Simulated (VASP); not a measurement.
**Dielectric calculation of NbInO4 (part 1 of 2)**

- system: NbInO4 (12 atoms in the cell)
- method: Kohn-Sham DFT of a periodic cell, PBE, VASP PAW PBE potentials, recommended, no spin polarisation (VASP 6.6.1)

The structure derives from an entry of the Crystallography Open Database. It belongs to a series of runs on one base structure; here: grid = ENCUT=300 k=3x3x3 EDIFF=1e-08 PREC=Accurate LREAL=False SIGMA=0.01.

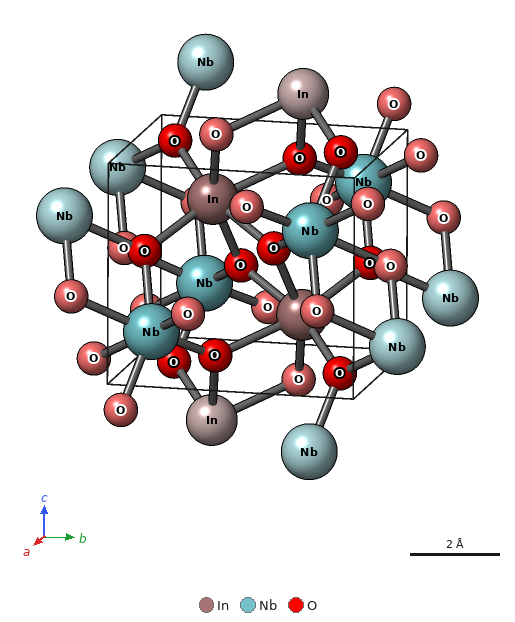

Figure 1. The structure as given in the input (ball-and-stick view of the cell of the calculation, seen slightly off an axis; neighbours outside the cell are drawn fainter). Near neighbours in the crystal (not all of them lie inside the picture): In has 6 O at 2.10 to 2.23 Å; Nb has 6 O at 1.88 to 2.15 Å; O has 1 In at 2.10 Å and 2 Nb at 1.98 to 2.15 Å; O has 2 In at 2.15 to 2.23 Å and 1 Nb at 1.88 Å.

INCAR:
```
SYSTEM = NbInO4
  ALGO = Normal
  EDIFF = 1E-8
  ENCUT = 300
  GGA = PE
  ISIF = 2
  ISMEAR = 0
  LASPH = .True.
  LCHARG = .False.
  LEPSILON = .True.
  LREAL = .False.
  LWAVE = .False.
  NELM = 100
  PREC = Accurate
  SIGMA = 0.01
```

KPOINTS:
```
k-points
0
Gamma
  3 3 3
  0 0 0
```

POSCAR:
```
NbInO4
1.0
    4.8355000000      0.0000000000      0.0000000000
    0.0000000000      5.7709000000      0.0000000000
   -0.1014445258      0.0000000000      5.1429996119
In Nb O
2 2 8
Direct
    0.5000000000      0.3175000000      0.7500000000
    0.5000000000      0.6825000000      0.2500000000
    0.0000000000      0.8221000000      0.7500000000
    0.0000000000      0.1779000000      0.2500000000
    0.2170000000      0.1020000000      0.9380000000
    0.7830000000      0.1020000000      0.5620000000
    0.7830000000      0.8980000000      0.0620000000
    0.2170000000      0.8980000000      0.4380000000
    0.2600000000      0.3820000000      0.4010000000
    0.7400000000      0.3820000000      0.0990000000
    0.7400000000      0.6180000000      0.5990000000
    0.2600000000      0.6180000000      0.9010000000
```

Machine: 1 thread of AMD EPYC (Zen 3), 64 GiB of memory available, shared host.

Run as:
```bash
cat potpaw_PBE.64/In_d/POTCAR potpaw_PBE.64/Nb_sv/POTCAR potpaw_PBE.64/O/POTCAR > POTCAR
mpirun -np 1 vasp_std > vasp.out
```

OSZICAR:
```
N       E                     dE             d eps       ncg     rms          rms(c)
DAV:   1     0.118064792416E+04    0.11806E+04   -0.36544E+04  1200   0.142E+03
DAV:   2     0.802361160466E+02   -0.11004E+04   -0.10524E+04  1352   0.499E+02
DAV:   3    -0.981343424925E+02   -0.17837E+03   -0.17483E+03  1536   0.215E+02
DAV:   4    -0.110301753534E+03   -0.12167E+02   -0.12084E+02  1944   0.569E+01
DAV:   5    -0.110852480972E+03   -0.55073E+00   -0.55018E+00  2168   0.988E+00    0.288E+01
DAV:   6    -0.935412692403E+02    0.17311E+02   -0.78129E+01  1920   0.568E+01    0.148E+01
DAV:   7    -0.934140906940E+02    0.12718E+00   -0.72783E+00  1816   0.128E+01    0.647E+00
DAV:   8    -0.933212059155E+02    0.92885E-01   -0.58943E-01  1848   0.433E+00    0.254E+00
DAV:   9    -0.933128260595E+02    0.83799E-02   -0.93364E-02  1848   0.201E+00    0.611E-01
DAV:  10    -0.933150363944E+02   -0.22103E-02   -0.18547E-02  1776   0.856E-01    0.309E-01
[... 188 further cycles ...]
RMM:  18    -0.183807014611E+01   -0.33939E-05    0.39692E-05  3142   0.529E-03    0.211E-04
RMM:  19    -0.183806651255E+01    0.36336E-05   -0.55438E-05  3095   0.505E-03    0.261E-04
RMM:  20    -0.183807032309E+01   -0.38105E-05    0.31933E-05  3090   0.490E-03    0.991E-05
RMM:  21    -0.183807209008E+01   -0.17670E-05   -0.60724E-05  3091   0.479E-03    0.146E-04
RMM:  22    -0.183806754009E+01    0.45500E-05    0.40065E-05  2979   0.472E-03    0.257E-04
RMM:  23    -0.183806819577E+01   -0.65568E-06   -0.68401E-05  3023   0.468E-03    0.258E-04
RMM:  24    -0.183806578136E+01    0.24144E-05    0.69759E-05  3009   0.466E-03    0.464E-04
RMM:  25    -0.183806727440E+01   -0.14930E-05   -0.52435E-05  2981   0.465E-03    0.407E-04
RMM:  26    -0.183806737467E+01   -0.10027E-06    0.98606E-05  2917   0.463E-03    0.406E-04
RMM:  27    -0.183806750237E+01   -0.12771E-06   -0.27477E-05  2884   0.463E-03    0.413E-04
```

Parts of OUTCAR:
```
SYSTEM = NbInO4
   EDIFF = 1E-8
   ENCUT = 300
   GGA = PE
   ISIF = 2
   ISMEAR = 0
   LASPH = .True.
   LEPSILON = .True.
   LREAL = .False.
   NELM = 100
   PREC = Accurate

 Found     10 irreducible k-points:

 Following reciprocal coordinates:
            Coordinates               Weight
  0.000000  0.000000  0.000000      1.000000
  0.333333  0.000000  0.000000      2.000000
  0.000000  0.333333  0.000000      2.000000
  0.333333  0.333333  0.000000      4.000000
  0.000000  0.000000  0.333333      2.000000
  0.333333  0.000000  0.333333      2.000000
   k-points           NKPTS =     10   k-points in BZ     NKDIM =     10   number of bands    NBANDS=     60
   number of dos      NEDOS =    301   number of ions     NIONS =     12
   total plane-waves  NPLWV =  30240
   dimension x,y,z NGX =    28 NGY =   36 NGZ =   30
   dimension x,y,z NGXF=    56 NGYF=   72 NGZF=   60
   ions per type =               2   2   8
   NGX,Y,Z   is equivalent  to a cutoff of   9.63, 10.37,  9.70 a.u.
   NGXF,Y,Z  is equivalent  to a cutoff of  19.25, 20.74, 19.39 a.u.
 SYSTEM =  NbInO4
   PREC   = accura    normal or accurate (medium, high low for compatibility)
   ISTART =      0    job   : 0-new  1-cont  2-samecut
   ICHARG =      2    charge: 1-file 2-atom 10-const
   ISPIN  =      1    spin polarized calculation?
   LNONCOLLINEAR =      F non collinear calculations
   LSORBIT =      F    spin-orbit coupling
   LASPH  =      T    aspherical Exc in radial PAW
   ENCUT  =  300.0 eV  22.05 Ry    4.70 a.u.   6.83  8.15  7.26*2*pi/ulx,y,z
   NELM   =    100;   NELMIN=  2; NELMDL= -5     # of ELM steps
   EDIFF  = 0.1E-07   stopping-criterion for ELM
   LREAL  =      F    real-space projection
   EDIFFG = 0.1E-06   stopping-criterion for IOM
   NSW    =      0    number of steps for IOM
   IBRION =     -1    ionic relax: 0-MD 1-quasi-New 2-CG
   NFREE  =      0    steps in history (QN), initial steepest desc. (CG)
   ISIF   =      2    stress and relaxation
   ISYM   =      2    0-nonsym 1-usesym 2-fastsym
   POTIM  = 0.5000    time-step for ionic-motion
   TEBEG  =    0.0;   TEEND  =   0.0 temperature during run
   PSTRESS=    0.0 pullay stress
   NELECT =     100.0000    total number of electrons
   NUPDOWN=      -1.0000    fix difference up-down
   EMIN   =  10.00;   EMAX   =-10.00  energy-range for DOS
   EFERMI =   0.00;   METHOD = LEGACY
   ISMEAR =     0;   SIGMA  =   0.01  broadening in eV -4-tet -1-fermi 0-gaus
   EFERMI_NEDOS =   21; number of points for ismear=-14 and -15
   IALGO  =     38    algorithm
   IMIX   =      4    mixing-type and parameters
     AMIX     =   0.40;   BMIX     =  1.00
     AMIX_MAG =   1.60;   BMIX_MAG =  1.00
  volume/ion in A,a.u.               =      11.96        80.71
  Fermi-wavevector in a.u.,A,eV,Ry     =   1.451357  2.742668 28.659831  2.106438
  Thomas-Fermi vector in A             =   2.568864
   LORBIT       =      0    0 simple, 1 ext, 2 COOP (PROOUT), +10 PAW based schemes
   GGA     = PE    functional components
   LHFCALC =     F    Hartree Fock is set to
   AEXX    =    0.0000 exact exchange contribution
   IVDW    =     0    specifies the selected vdW correction
   LEPSILON=     T    determine dielectric tensor
   LRPA    =     F    only Hartree local field effects (RPA)
 non-spin polarized calculation
 Gauss-broadening in eV      SIGMA  =   0.01
  energy-cutoff  :      300.00
  volume of cell :      143.52
 maximum number of plane-waves:      1702
   NGX = 13   NGY = 17   NGZ = 15

--------------------------------------- Ionic step        1  -------------------------------------------

 number of electron     100.0000013 magnetization

 E-fermi :   5.1416     XC(G=0): -11.1886     alpha+bet :-13.7186

 val. band max:        5.0266555437   @ k =  -0.3333   0.0000   0.3333
 cond. band min:       8.4351320735   @ k =   0.0000   0.0000   0.3333
 fundamental gap:      3.4084765298
 Fermi energy:         5.1415593263

 k-point     1 :       0.0000    0.0000    0.0000
  band No.  band energies     occupation
      1     -49.3505      2.00000
      2     -49.3248      2.00000
      3     -25.6953      2.00000
      4     -25.6214      2.00000
      5     -25.5763      2.00000
      6     -25.4774      2.00000
      7     -25.4767      2.00000
      8     -25.4196      2.00000
      9     -12.6930      2.00000
     10     -11.9417      2.00000
     11     -11.6212      2.00000
     12     -11.6155      2.00000
     13     -11.5939      2.00000
     14     -11.3416      2.00000
     15     -11.1034      2.00000
     16     -11.0014      2.00000
     17      -7.0915      2.00000
     18      -7.0691      2.00000
     19      -7.0176      2.00000
     20      -7.0033      2.00000
     21      -6.8927      2.00000
     22      -6.8865      2.00000
     23      -6.8743      2.00000
     24      -6.8465      2.00000
     25      -6.7038      2.00000
     26      -6.5292      2.00000
     27      -0.5258      2.00000
     28      -0.3842      2.00000
     29       0.3607      2.00000
     30       0.9430      2.00000
     31       1.0737      2.00000
     32       1.4654      2.00000
     33       1.5091      2.00000
     34       1.9516      2.00000
     35       2.2796      2.00000
     36       2.3915      2.00000
     37       2.5380      2.00000
     38       2.7977      2.00000
     39       2.9773      2.00000
     40       3.2641      2.00000
     41       3.2838      2.00000
     42       3.3491      2.00000
     43       3.4587      2.00000
     44       4.2291      2.00000
     45       4.3114      2.00000
     46       4.3802      2.00000
     47       4.4938      2.00000
     48       4.4980      2.00000
     49       4.8728      2.00000
     50       4.8903      2.00000
     51       8.6270      0.00000
     52       9.0657      0.00000
     53       9.2161      0.00000
     54       9.2343      0.00000
     55       9.4406      0.00000
     56      10.1320      0.00000
     57      10.1708      0.00000
     58      11.7183      0.00000
     59      12.9978      0.00000
     60      13.2283      0.00000

 k-point     2 :       0.3333    0.0000    0.0000
  band No.  band energies     occupation
      1     -49.3505      2.00000
      2     -49.3249      2.00000
      3     -25.6953      2.00000
      4     -25.6215      2.00000
      5     -25.5803      2.00000
      6     -25.4804      2.00000
      7     -25.4759      2.00000
      8     -25.4198      2.00000
      9     -12.4084      2.00000
     10     -11.8696      2.00000
     11     -11.8250      2.00000
     12     -11.5930      2.00000
     13     -11.5037      2.00000
     14     -11.4067      2.00000
     15     -11.2510      2.00000
     16     -11.1578      2.00000
     17      -7.0898      2.00000
     18      -7.0503      2.00000
     19      -7.0223      2.00000
     20      -7.0012      2.00000
     21      -6.8954      2.00000
     22      -6.8857      2.00000
     23      -6.8795      2.00000
     24      -6.7793      2.00000
     25      -6.7356      2.00000
     26      -6.4732      2.00000
     27      -0.4978      2.00000
     28      -0.0215      2.00000
     29       0.3523      2.00000
     30       0.9666      2.00000
     31       0.9935      2.00000
     32       1.2218      2.00000
     33       1.5958      2.00000
     34       1.8254      2.00000
     35       1.9406      2.00000
     36       2.0426      2.00000
     37       2.3526      2.00000
     38       2.7894      2.00000
     39       2.9747      2.00000
     40       3.3317      2.00000
     41       3.4367      2.00000
     42       3.7537      2.00000
     43       3.8313      2.00000
     44       4.0821      2.00000
     45       4.0948      2.00000
     46       4.3620      2.00000
     47       4.5019      2.00000
     48       4.5547      2.00000
     49       4.8588      2.00000
     50       4.9798      2.00000
     51       8.9250      0.00000
     52       9.0522      0.00000
     53       9.0685      0.00000
     54       9.3825      0.00000
     55       9.7104      0.00000
     56      10.1119      0.00000
     57      10.4638      0.00000
     58      11.6021      0.00000
     59      12.4830      0.00000
     60      12.6775      0.00000

 k-point     3 :       0.0000    0.3333    0.0000
  band No.  band energies     occupation
      1     -49.3503      2.00000
      2     -49.3252      2.00000
      3     -25.6936      2.00000
      4     -25.6176      2.00000
      5     -25.5747      2.00000
      6     -25.4824      2.00000
      7     -25.4792      2.00000
      8     -25.4216      2.00000
      9     -12.4773      2.00000
     10     -11.9820      2.00000
     11     -11.7447      2.00000
     12     -11.5398      2.00000
     13     -11.5125      2.00000
     14     -11.4723      2.00000
     15     -11.2054      2.00000
     16     -11.1072      2.00000
     17      -7.0762      2.00000
     18      -7.0614      2.00000
     19      -7.0357      2.00000
     20      -7.0074      2.00000
     21      -6.9089      2.00000
     22      -6.8964      2.00000
     23      -6.8591      2.00000
     24      -6.7486      2.00000
     25      -6.6775      2.00000
     26      -6.4834      2.00000
     27      -0.3083      2.00000
     28       0.0763      2.00000
     29       0.5015      2.00000
     30       0.5662      2.00000
     31       0.7107      2.00000
     32       1.2007      2.00000
     33       1.6325      2.00000
     34       1.9596      2.00000
     35       1.9627      2.00000
     36       2.3762      2.00000
     37       2.4829      2.00000
     38       2.5969      2.00000
     39       2.8834      2.00000
     40       3.3940      2.00000
     41       3.4084      2.00000
     42       3.7659      2.00000
     43       3.8098      2.00000
     44       3.9623      2.00000
     45       4.0426      2.00000
     46       4.1952      2.00000
     47       4.3746      2.00000
     48       4.6075      2.00000
     49       4.6722      2.00000
     50       4.9411      2.00000
     51       8.4861      0.00000
     52       9.0691      0.00000
     53       9.3876      0.00000
     54       9.4752      0.00000
     55       9.8630      0.00000
     56       9.9456      0.00000
     57      10.5934      0.00000
     58      11.7595      0.00000
     59      12.3073      0.00000
     60      12.3852      0.00000

 k-point     4 :       0.3333    0.3333    0.0000
  band No.  band energies     occupation
      1     -49.3503      2.00000
      2     -49.3251      2.00000
      3     -25.6934      2.00000
      4     -25.6167      2.00000
      5     -25.5787      2.00000
      6     -25.4825      2.00000
      7     -25.4813      2.00000
      8     -25.4216      2.00000
      9     -12.3062      2.00000
     10     -12.0270      2.00000
     11     -11.8672      2.00000
     12     -11.7121      2.00000
     13     -11.4453      2.00000
     14     -11.3205      2.00000
     15     -11.1776      2.00000
     16     -11.1216      2.00000
     17      -7.0895      2.00000
     18      -7.0475      2.00000
     19      -7.0357      2.00000
     20      -6.9912      2.00000
     21      -6.9099      2.00000
     22      -6.8970      2.00000
     23      -6.8595      2.00000
     24      -6.8072      2.00000
     25      -6.7557      2.00000
     26      -6.5084      2.00000
     27      -0.6656      2.00000
     28       0.2203      2.00000
     29       0.6870      2.00000
     30       0.8747      2.00000
     31       1.1243      2.00000
     32       1.3194      2.00000
     33       1.4879      2.00000
     34       1.8341      2.00000
     35       2.0771      2.00000
     36       2.2762      2.00000
     37       2.4340      2.00000
     38       2.6142      2.00000
     39       2.8628      2.00000
     40       3.2924      2.00000
     41       3.3559      2.00000
     42       3.4612      2.00000
     43       3.7613      2.00000
     44       3.9452      2.00000
     45       4.1719      2.00000
     46       4.2185      2.00000
     47       4.4186      2.00000
     48       4.5544      2.00000
```

Time and hardware: the VASP run behind this (12 atoms in its input) took 12 min of wall time on one MPI rank of AMD EPYC 7R13 (Zen 3). The machine was shared, so the time is rough.
